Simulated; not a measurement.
# Preparing FeAsS (P2_1/c) as a host crystal

Before any defect goes in: FeAsS (P2_1/c) at rest, and how it screens a charge.

Method: plane-wave PAW DFPT, PBEsol; dielectric tensors, Born charges and zone-centre modes of the host; PAW set soft_1, in the first sound run; inputs show where later runs differ.

### Step 1. The structure

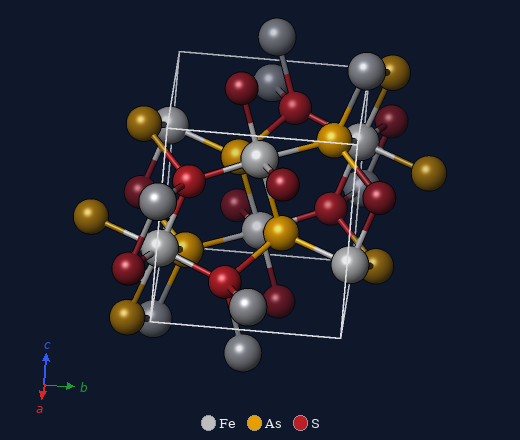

Start, viewed slightly off an axis; iron light grey, arsenic orange, sulfur red. Some periodic images of atoms are drawn too.

### Step 2. Dielectric tensors of the host

The response to a uniform electric field gives the electronic dielectric tensor.

File eps/input.yaml:

```yaml
crystal:
  lattice:
    - [5.6143350015, 0.0, -0.0275342154]
    - [0.0, 5.5442028227, 0.0]
    - [-2.1056968675, 0.0, 5.2295848005]
  atoms:
    - { symbol: Fe, position: [0.2117901464, 0.5092980707, 0.2027910261] }
    - { symbol: Fe, position: [0.7882098536, 0.4907019293, 0.7972089739] }
    - { symbol: Fe, position: [0.7882098536, 0.0092980707, 0.2972089739] }
    - { symbol: Fe, position: [0.2117901464, 0.9907019293, 0.7027910261] }
    - { symbol: As, position: [0.6464660111, 0.6328621786, 0.3720611474] }
    - { symbol: As, position: [0.3535339889, 0.1328621786, 0.1279388526] }
    - { symbol: As, position: [0.6464660111, 0.8671378214, 0.8720611474] }
    - { symbol: As, position: [0.3535339889, 0.3671378214, 0.6279388526] }
    - { symbol: S, position: [0.8483549795, 0.133908906, 0.6770214828] }
    - { symbol: S, position: [0.1516450205, 0.633908906, 0.8229785172] }
    - { symbol: S, position: [0.8483549795, 0.366091094, 0.1770214828] }
    - { symbol: S, position: [0.1516450205, 0.866091094, 0.3229785172] }
basis:
  ecutwfc: 420
hamiltonian:
  xc: pbesol
  pseudopotentials: { kind: paw, paw: { folder: soft_1 }, xc_functional: pbe }
kpoints:
  mp_grid: { grid: [5, 5, 5] }
scf:
  occupations: { method: fixed }
  max_iter: 100
phonons:
  method: dfpt
  dielectric: true
  rigid_motions: translations
```

Started as:

```bash
> dft run input.yaml --threads 4 --pin off --max-ram 7536MiB --backend cpu --events-out ev --progress --plain --runs-dir out
```

Numbers of over 12 decimals in the logs are rounded to 6 here.

Log:

```text
[... repeated set-up lines and file paths are left out, and long positions are rounded to six places ...]
Engine: dft, aarch64-unknown-linux-gnu
Pseudopotentials: kind: paw
Pseudopotential: Fe, paw, valence charge 16, recommended cutoff 420 eV (normal), soft_1/Fe.paw
Pseudopotential: As, paw, valence charge 15, recommended cutoff 420 eV (normal), soft_1/As.paw
Pseudopotential: S, paw, valence charge 6, recommended cutoff 420 eV (normal), soft_1/S.paw
Functional definition: PBEsol
  exchange = pbesol_x
  correlation = pbesol_c
Crystal: 12 atoms, lattice volume = 162.460 Å³
Basis set: ecut = 420 eV, 3187 PW (Γ), exchange–correlation on 80×80×80 points (8 copies of the dense FFT grid, shifted against one another)
Bands: 89, of which v1, the nominal top of the filled ones, is band 74 counted from 1 (73 counted from 0)
Symmetry: 4 space group operations
k-points: 63 of 125 (irreducible under 1 space group operation, time reversal used)
Non-local potential: Fe, projectors of the file, l = 0: 3, l = 1: 2, l = 2: 3, l = 3: 1
Non-local potential: As, projectors of the file, l = 0: 2, l = 1: 2, l = 2: 3, l = 3: 1
Non-local potential: S, projectors of the file, l = 0: 2, l = 1: 2, l = 2: 1
PAW form: soft (Blöchl's): semilocal exchange-correlation on the pseudo side does not see the compensation charge
PAW frozen core: Fe, regenerated for the run's functional, and the local potential with it (the file was generated under x = pbe(κ = 0.804, μ = 0.219515), c = pbe(β = 0.066725))
PAW frozen core: As, regenerated for the run's functional, and the local potential with it (the file was generated under x = pbe(κ = 0.804, μ = 0.219515), c = pbe(β = 0.066725))
PAW frozen core: S, regenerated for the run's functional, and the local potential with it (the file was generated under x = pbe(κ = 0.804, μ = 0.219515), c = pbe(β = 0.066725))
PAW one-centre angular grid: Fe, 590 points (default); XC on 64 Gauss nodes
PAW one-centre angular grid: As, 590 points (default); XC on 64 Gauss nodes
PAW one-centre angular grid: S, 110 points (default); XC on 64 Gauss nodes
Initial density: superposition of atomic densities (chi_scale 0.1, normalization cell, long waves kept (reshape's long-wave potential 0.01 eV rms))
Initial wavefunctions: pseudopotential atomic-orbital guess
Functional: x = pbesol(κ = 0.804, μ = 0.123457), c = pbesol(β = 0.046)
SCF iter   1: F=—  HF=-40612.518941 eV  |F-HF|=—  |Δ(HF+E_count)|=         —  Δρ=2.63e-1  dr2=1.49e2  ethr=3.10e-3  ⟨swp⟩=5.0  Hψ=17946  notcnv=0  defer=752
preconditioner: auto → Resta (q_TF=auto, 2.686 Å⁻¹)  ε∞=10.0  [insulator: Δε(μ)=0.005 eV  Ē_g=8.463 eV  n_scr=64 (ndim 8)  ℏωp=25.4 eV  f_vac=0.000  ε∞_Penn≈10.0]
SCF iter   2: F=—  HF=-40627.517390 eV  |F-HF|=—  |Δ(HF+E_count)|=    1.50e1  Δρ=4.26e-1  dr2=2.50e2  ethr=3.10e-3  ⟨swp⟩=5.0  Hψ=14065  notcnv=0  defer=764
SCF iter   3: F=—  HF=-40600.575544 eV  |F-HF|=—  |Δ(HF+E_count)|=    2.69e1  Δρ=1.86e-1  dr2=3.79e1  ethr=3.10e-3  ⟨swp⟩=4.2  Hψ=12527  notcnv=0  defer=733
SCF iter   4: F=—  HF=-40595.250261 eV  |F-HF|=—  |Δ(HF+E_count)|=    5.33e0  Δρ=5.64e-2  dr2=8.04e0  ethr=3.10e-3  ⟨swp⟩=3.7  Hψ=12173  notcnv=0  defer=694
SCF iter   5: F=—  HF=-40594.975094 eV  |F-HF|=—  |Δ(HF+E_count)|=   2.75e-1  Δρ=4.80e-2  dr2=1.80e0  ethr=3.10e-3  ⟨swp⟩=3.0  Hψ=8751  notcnv=0  defer=777
SCF iter   6: F=—  HF=-40594.363779 eV  |F-HF|=—  |Δ(HF+E_count)|=   6.11e-1  Δρ=1.45e-2  dr2=2.35e-1  ethr=1.22e-3  ⟨swp⟩=3.0  Hψ=10235  notcnv=0  defer=776
SCF iter   7: F=—  HF=-40594.311625 eV  |F-HF|=—  |Δ(HF+E_count)|=   5.22e-2  Δρ=3.39e-3  dr2=1.57e-2  ethr=1.59e-4  ⟨swp⟩=2.0  Hψ=10296  notcnv=0  defer=784
SCF iter   8: F=—  HF=-40594.305428 eV  |F-HF|=—  |Δ(HF+E_count)|=   6.20e-3  Δρ=1.27e-3  dr2=3.06e-3  ethr=1.06e-5  ⟨swp⟩=3.0  Hψ=9955  notcnv=0  defer=819
SCF iter   9: F=—  HF=-40594.305353 eV  |F-HF|=—  |Δ(HF+E_count)|=   7.51e-5  Δρ=3.28e-4  dr2=2.01e-4  ethr=2.07e-6  ⟨swp⟩=2.0  Hψ=6464  notcnv=0  defer=818
SCF iter  10: F=—  HF=-40594.305306 eV  |F-HF|=—  |Δ(HF+E_count)|=   4.68e-5  Δρ=2.23e-4  dr2=6.91e-5  ethr=1.36e-7  ⟨swp⟩=2.0  Hψ=7427  notcnv=0  defer=778
[...]
SCF iter  13: F=—  HF=-40594.305301 eV  |F-HF|=—  |Δ(HF+E_count)|=   3.22e-8  Δρ=2.23e-6  dr2=8.65e-9  ethr=2.37e-10  ⟨swp⟩=2.0  Hψ=6551  notcnv=0  defer=570
SCF iter  14: F=—  HF=-40594.305301 eV  |F-HF|=—  |Δ(HF+E_count)|=   1.67e-9  Δρ=7.05e-7  dr2=8.15e-10  ethr=5.84e-12  ⟨swp⟩=2.0  Hψ=8691  notcnv=0  defer=570
SCF iter  15: F=—  HF=-40594.305301 eV  |F-HF|=—  |Δ(HF+E_count)|=  2.91e-11  Δρ=2.95e-7  dr2=1.43e-10  ethr=1.00e-12  ⟨swp⟩=2.4  Hψ=7024  notcnv=0  defer=570
SCF iter  16: F=-40594.305301 eV  HF=-40594.305301 eV  |F-HF|=3.64e-11  |Δ(HF+E_count)|=  1.46e-11  Δρ=1.78e-7  dr2=5.02e-11  ethr=1.00e-12  ⟨swp⟩=15.7  Hψ=41531  notcnv=0
SCF 1 converged in 16 iterations: F = -40594.305301 eV  dr2 = 5.02e-11
  greatest PAW one-centre occupation: 1.000 electrons in one spin orbital (limit 2), on the Fe atom at site 3 (counted from 0), in its partial waves of l = 0
NSCF: frozen V_eff on 9 k-points
DFPT response loops at Γ: preconditioner auto → Resta (q_TF=auto, 2.686 Å⁻¹)  ε∞=8.4 (no band partly filled); β = 1.00, the filter's whole step (`scf.mixing.beta` (0.50) is not read by the response loops at its default; [...]
── the response to a field inside a basis, on 10×10×10 k-points: an SCF that follows is theirs, and a resumed run solves both again ──
Bands: 75, of which v1, the nominal top of the filled ones, is band 74 counted from 1 (73 counted from 0)
k-points: 250 of 1000
Initial density: handed on by an earlier stage of this run
Initial wavefunctions: pseudopotential atomic-orbital guess (no wavefunctions were taken with the density)
Eigensolver: Dense (250 Hₖ)
SCF iter   1: F=—  HF=-40594.048268 eV  |F-HF|=—  |Δ(HF+E_count)|=         —  Δρ=5.41e-4  dr2=1.65e-4  ethr=1.00e-1
SCF iter   2: F=—  HF=-40594.048318 eV  |F-HF|=—  |Δ(HF+E_count)|=   5.05e-5  Δρ=3.59e-4  dr2=9.99e-5  ethr=1.12e-7
SCF iter   3: F=—  HF=-40594.048406 eV  |F-HF|=—  |Δ(HF+E_count)|=   8.72e-5  Δρ=6.49e-4  dr2=6.64e-4  ethr=6.75e-8  recentre
SCF iter   4: F=—  HF=-40594.048338 eV  |F-HF|=—  |Δ(HF+E_count)|=   6.79e-5  Δρ=5.05e-5  dr2=2.75e-6  ethr=6.75e-8
SCF iter   5: F=—  HF=-40594.048339 eV  |F-HF|=—  |Δ(HF+E_count)|=   1.30e-6  Δρ=4.84e-5  dr2=4.02e-6  ethr=1.86e-9
SCF iter   6: F=-40594.048339 eV  HF=-40594.048339 eV  |F-HF|=1.53e-9  |Δ(HF+E_count)|=   1.37e-7  Δρ=4.40e-6  dr2=3.83e-8  ethr=1.86e-9
SCF 1 converged in 6 iterations: F = -40594.048339 eV  dr2 = 3.83e-8
DFPT response loops at Γ: preconditioner auto → Resta (q_TF=auto, 2.686 Å⁻¹)  ε∞=8.5 (no band partly filled); β = 1.00, the filter's whole step (`scf.mixing.beta` (0.50) is not read by the response loops at its default; [...]
WARN: field response: ε∞ stands inside a basis, on 10×10×10 points; [...]
SCF converged after 16 iterations
Free energy (F): -40594.305301 eV
Harris-Foulkes:  -40594.305301 eV  (|F-HF|=3.64e-11)
Internal energy: -40594.305301 eV  (E = F + TS)
E sigma→0 (E₀):  -40594.305301 eV
Fermi energy:    14.258218 eV
--- Per-component energies (eV) ---
  E_band       = -1632.191632
  E_kinetic    = 2181.717094
  E_local      = -18152.634256  (includes V_loc(G=0)·N_el)
  E_nonlocal   = -272.627329
  E_hartree    = 8809.237060
  E_xc         = -1090.777016
  E_vxc        = -1218.210633  (∫ρ·V_xc dr)
  E_paw        = -15655.265097  (= ΣΔE_a)
  E_vpaw       = -1788.905865  (= ΣTr[D̂ρ^β])
  E_aug_tail   = -0.004004  (compensation charges beyond the density's cutoff)
  E_ewald      = -16418.782079
  E_core_change = 4.830326  (= ΣΔE_core)
  E_smearing   = -0.000000  (= −TS)
  E_closure    = 0.000000  (closes the sum)
  Σ components = -40594.305301   (vs F -40594.305301, Δ=0.00e0)
--- Band table (eV; the first three rows and the last of 63) ---
  k-point 0: bands = ["-71.9667", "-71.9667", "-71.9573", "-71.9572", [... 81 left out ...] "18.9940", "19.0894", "20.0699", "20.0705"]
  k-point 1: bands = ["-71.9667", "-71.9666", "-71.9573", "-71.9573", [... 81 left out ...] "18.9222", "19.0029", "19.4661", "20.7583"]
  [... further k-points left out ...]
--- Phonons (Γ-DFPT): 9 representative perturbations + reference, on 63 of 125 k-points (Σ response iterations 41) ---
  k mesh reduced under 1 symmetry operation, with k and −k counted as one. Each operation leaves every solved perturbation unchanged. A smaller set is not considered because the run solves the response to a homogeneous field
  ASR residual: 1.536e-4 → 0.000e0 eV/Å²; symmetrization residual: 4.567e-6 eV/Å²
  ASR residual per site (eV/Å²): 1.54e-4 1.54e-4 1.54e-4 1.54e-4 2.06e-5 2.06e-5 2.06e-5 2.06e-5 4.80e-5 4.80e-5 4.80e-5 4.80e-5
  Γ frequencies (cm⁻¹): 0.00 0.00 0.00 145.21 150.89 186.11 187.02 189.11 190.93 216.60 219.27 227.46 250.79 264.12 272.58 278.95 282.95 290.98 292.79 300.14 312.36 322.49 356.95 366.99 367.07 372.02 377.56 378.92 379.80 382.69 394.52 403.99 450.78 479.02 [...]
  ε∞ (high-frequency dielectric tensor):
       21.969827    -0.000000    -0.058422
       -0.000000    24.239867     0.000000
       -0.058422     0.000000    22.151826
  ε⁰ (static dielectric tensor: ions relaxed, cell fixed):
       32.931052    -0.000000    -0.439916
       -0.000000    35.913527     0.000000
       -0.439916     0.000000    34.341916
  ε⁰ − ε∞ (ionic part):
       10.961225    -0.000000    -0.381494
       -0.000000    11.673660     0.000000
       -0.381494     0.000000    12.190090
  softest optical mode at Γ: 145.21 cm⁻¹; the repairs (sum rule, projections) moved no ω² at Γ by more than (1.56 cm⁻¹)²
  Born effective charges Z* (e; rows j = field, columns β = displacement):
    site 0:
        -6.23267   -0.17190    0.02978
        -0.44849   -6.24602    0.51108
         0.14324    0.03507   -6.38963
    site 1:
        -6.23267   -0.17190    0.02978
        -0.44849   -6.24602    0.51108
         0.14324    0.03507   -6.38963
    site 2:
        -6.23267    0.17190    0.02978
         0.44849   -6.24602   -0.51108
         0.14324   -0.03507   -6.38963
    site 3:
        -6.23267    0.17190    0.02978
         0.44849   -6.24602   -0.51108
         0.14324   -0.03507   -6.38963
    site 4:
         3.34949    0.08653    0.32453
        -0.07907    3.38910    0.15722
        -0.23786   -0.15165    3.66812
    site 5:
         3.34949   -0.08653    0.32453
         0.07907    3.38910   -0.15722
        -0.23786    0.15165    3.66812
    site 6:
         3.34949   -0.08653    0.32453
         0.07907    3.38910   -0.15722
        -0.23786    0.15165    3.66812
    site 7:
         3.34949    0.08653    0.32453
        -0.07907    3.38910    0.15722
        -0.23786   -0.15165    3.66812
    site 8:
         2.88318   -0.18305   -0.35431
        -0.33295    2.85692    0.38403
         0.09461    0.42232    2.72151
    site 9:
         2.88318    0.18305   -0.35431
         0.33295    2.85692   -0.38403
         0.09461   -0.42232    2.72151
    site 10:
         2.88318    0.18305   -0.35431
[...]
site 11:
[...]
Z* charge neutrality: 2.013e-2 e pre-enforcement
  solved inside a basis spanned on kpoints, on 10×10×10 k-points, taken by the longest dipole's decay: ε∞ is read to err by 1.3e-1, Z* by 1.0e-1 e (field_mesh: kpoints solves on kpoints); Z* is corrected for what the basis lacks
  optical modes at Γ without the LO–TO term, one row a degenerate level:
      ω (cm⁻¹)  modes    IR ((D/Å)²/amu)
[...]
optical modes at Γ + LO–TO along q̂ = [1.0000, 0.0000, 0.0000]:
      ω (cm⁻¹)  modes    IR ((D/Å)²/amu)
[...]
optical modes at Γ + LO–TO along q̂ = [0.0000, 1.0000, 0.0000]:
      ω (cm⁻¹)  modes    IR ((D/Å)²/amu)
[...]
optical modes at Γ + LO–TO along q̂ = [0.0000, 0.0000, 1.0000]:
      ω (cm⁻¹)  modes    IR ((D/Å)²/amu)
[...]
367.07      1             0.0000
        372.02      1             1.2733
        377.56      1             0.0000
        378.92      1             0.0000
        380.35      1             9.4516
        382.69      1            27.3069
        403.99      1             0.0000
        434.64      1            70.9161
        450.78      1             0.0000
        481.76      1            38.7821
        489.56      1             0.0000
        496.37      1            74.9256
```

Wall time 27 min (4 threads of Arm Neoverse N1, shared host); peak memory 5.9 GiB; 1.7 h of CPU time.

This run has no spin polarisation, although Fe can carry a moment.

Electronic dielectric tensor:

```
21.97  0.00 -0.06
 0.00 24.24  0.00
-0.06  0.00 22.15
```

Static dielectric tensor:

```
32.93  0.00 -0.44
 0.00 35.91  0.00
-0.44  0.00 34.34
```

### Step 3. Primitive cell on a dense mesh

A dense mesh gives the host's converged energy, against which the supercell's sampling is tested.

This step: plane-wave PAW DFT, LDA; single point of the host's primitive cell on a dense mesh; PAW set soft_1.

dense/input.yaml, as its differences from eps/input.yaml of step 2:

```diff
@@ -20,4 +20,5 @@
   ecutwfc: 420
+  xc_grid: 2
 hamiltonian:
-  xc: pbesol
+  xc: lda
   pseudopotentials: { kind: paw, paw: { folder: soft_1 }, xc_functional: pbe }
@@ -26,7 +27,3 @@
 scf:
-  occupations: { method: fixed }
-  max_iter: 100
-phonons:
-  method: dfpt
-  dielectric: true
-  rigid_motions: translations
+  occupations: { method: fermi_dirac, width: 0.01 }
+  max_iter: 80
```

Log:

```text
[...]
Crystal: 12 atoms, lattice volume = 162.460 Å³
Basis set: ecut = 420 eV, 3187 PW (Γ), exchange–correlation on 80×80×80 points (8 copies of the dense FFT grid, shifted against one another)
Bands: 86, of which v1, the nominal top of the filled ones, is band 74 counted from 1 (73 counted from 0)
Symmetry: 4 space group operations
[...]
k-points: 39 of 125
[...]
SCF iter   1: F=—  HF=-40279.872406 eV  |F-HF|=—  |Δ(HF+E_count)|=         —  Δρ=2.70e-1  dr2=1.56e2  ethr=3.10e-3  ⟨swp⟩=6.9  Hψ=12854  notcnv=0
[...]
SCF iter  10: F=-40260.790428 eV  HF=-40260.790428 eV  |F-HF|=3.25e-8  |Δ(HF+E_count)|=   4.17e-7  Δρ=6.93e-6  dr2=5.35e-8  ethr=1.10e-10  ⟨swp⟩=2.2  Hψ=11801  notcnv=0
SCF 1 converged in 10 iterations: F = -40260.790428 eV  dr2 = 5.35e-8
[...]
SCF converged after 10 iterations
Free energy (F): -40260.790428 eV
[...]
Internal energy: -40260.790428 eV  (E = F + TS)
E sigma→0 (E₀):  -40260.790428 eV
Fermi energy:    14.504091 eV
[...]
```

It took 21 s on 4 threads; peak memory 0.82 GiB.

### Step 4. Self-consistent run

This step: plane-wave PAW DFT, LDA; single point of the defect-free supercell, a test of its k-points; PAW set soft_1.

System of this step: FeAsS (P2_1/c). The structure is monoclinic, space group P2_1/c (No. 14). The conventional cell has a = 5.614 Å, b = 5.544 Å, c = 5.638 Å, α = 90.00°, β = 112.21°, γ = 90.00°. Nearest to Fe lie 3 S at 2.14 to 2.16 Å and 3 As at 2.33 to 2.36 Å. Nearest to As lie 3 Fe at 2.33 to 2.36 Å and 1 S at 2.37 Å. S has 3 Fe at 2.14 to 2.16 Å and 1 As at 2.37 Å nearest. Farther neighbours and most contacts between anions are not listed.

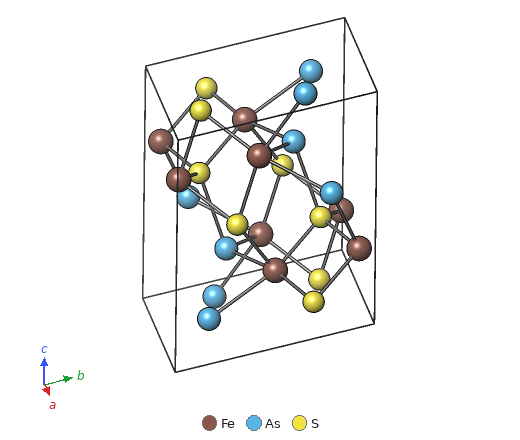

The cell of this step (iron brown, arsenic blue, sulfur yellow).

File pristine.sampling/input.yaml:

```yaml
crystal:
  lattice:
    - [-2.1056968675, 5.5442028227, 5.2295848005]
    - [3.508638134, 0.0, 5.2020505852]
    - [5.6143350015, 5.5442028227, -0.0275342154]
  atoms:
    - { symbol: Fe, position: [0.2501494752, 0.9526415509, 0.2591485955] }
    - { symbol: Fe, position: [0.7501494752, 0.4526415509, 0.7591485955] }
    - { symbol: Fe, position: [0.2498505248, 0.5473584491, 0.2408514045] }
    - { symbol: Fe, position: [0.7498505248, 0.0473584491, 0.7408514045] }
    - { symbol: Fe, position: [0.2591485955, 0.0380603784, 0.7501494752] }
    - { symbol: Fe, position: [0.7591485955, 0.5380603784, 0.2501494752] }
    - { symbol: Fe, position: [0.2408514045, 0.4619396216, 0.7498505248] }
    - { symbol: Fe, position: [0.7408514045, 0.9619396216, 0.2498505248] }
    - { symbol: As, position: [0.1792286575, 0.1928324899, 0.4536335212] }
    - { symbol: As, position: [0.6792286575, 0.6928324899, 0.9536335212] }
    - { symbol: As, position: [0.4536335212, 0.6743053314, 0.6792286575] }
    - { symbol: As, position: [0.9536335212, 0.1743053314, 0.1792286575] }
    - { symbol: As, position: [0.0463664788, 0.8256946686, 0.8207713425] }
    - { symbol: As, position: [0.5463664788, 0.3256946686, 0.3207713425] }
    - { symbol: As, position: [0.3207713425, 0.3071675101, 0.0463664788] }
    - { symbol: As, position: [0.8207713425, 0.8071675101, 0.5463664788] }
    - { symbol: S, position: [0.4812877047, 0.1957337781, 0.6526212013] }
    - { symbol: S, position: [0.9812877047, 0.6957337781, 0.1526212013] }
    - { symbol: S, position: [0.1526212013, 0.6703573159, 0.4812877047] }
    - { symbol: S, position: [0.6526212013, 0.1703573159, 0.9812877047] }
    - { symbol: S, position: [0.3473787987, 0.8296426841, 0.0187122953] }
    - { symbol: S, position: [0.8473787987, 0.3296426841, 0.5187122953] }
    - { symbol: S, position: [0.0187122953, 0.3042662219, 0.8473787987] }
    - { symbol: S, position: [0.5187122953, 0.8042662219, 0.3473787987] }
basis:
  ecutwfc: 420
  xc_grid: 2
hamiltonian:
  xc: lda
  pseudopotentials: { kind: paw, paw: { folder: soft_1 }, xc_functional: pbe }
kpoints:
  mp_grid: { grid: [1, 1, 1], shift: [0.25, 0.25, 0.25] }
scf:
  occupations: { method: fermi_dirac, width: 0.01 }
  max_iter: 80
```

Log:

```text
[...]
Crystal: 24 atoms, lattice volume = 324.920 Å³
Basis set: ecut = 420 eV, 6375 PW (Γ), exchange–correlation on 108×90×108 points (8 copies of the dense FFT grid, shifted against one another)
Bands: 172, of which v1, the nominal top of the filled ones, is band 148 counted from 1 (147 counted from 0)
Symmetry: 4 space group operations
k-points: 1
[...]
SCF iter   1: F=—  HF=-80558.006481 eV  |F-HF|=—  |Δ(HF+E_count)|=         —  Δρ=2.58e-1  dr2=2.89e2  ethr=3.10e-3  ⟨swp⟩=7.0  Hψ=641  notcnv=0
[...]
SCF iter  10: F=-80522.174829 eV  HF=-80522.174830 eV  |F-HF|=1.94e-7  |Δ(HF+E_count)|=   6.95e-7  Δρ=9.04e-6  dr2=2.01e-7  ethr=1.10e-10  ⟨swp⟩=3.0  Hψ=593  notcnv=0
SCF 1 converged in 10 iterations: F = -80522.174829 eV  dr2 = 2.01e-7
[...]
SCF converged after 10 iterations
Free energy (F): -80522.174829 eV
[...]
Internal energy: -80522.174829 eV  (E = F + TS)
E sigma→0 (E₀):  -80522.174829 eV
Fermi energy:    14.406840 eV
[...]
```

It took 3.2 s on 4 threads; peak memory 0.57 GiB; 11 s of CPU time.

Numbers from this step:

- energy over dense mesh: -0.02475 eV/atom

(Part 1 of 2 ends here.)

[Logs are printed without paths, hosts, clocks, repeated set-up lines and the standing remarks that a program may print on its own settings, such as how far it seeks lower states.]

[Hosts, paths, dates, database ids (printed as entryN), source tags and the programs' standing remarks are cut or masked in the printed files.]

[Runs of the host that timed out are not shown.]

[For some hosts the program warned that the k-mesh of the response run may be too coarse for force constants and the static dielectric constant; such warnings are not always shown.]
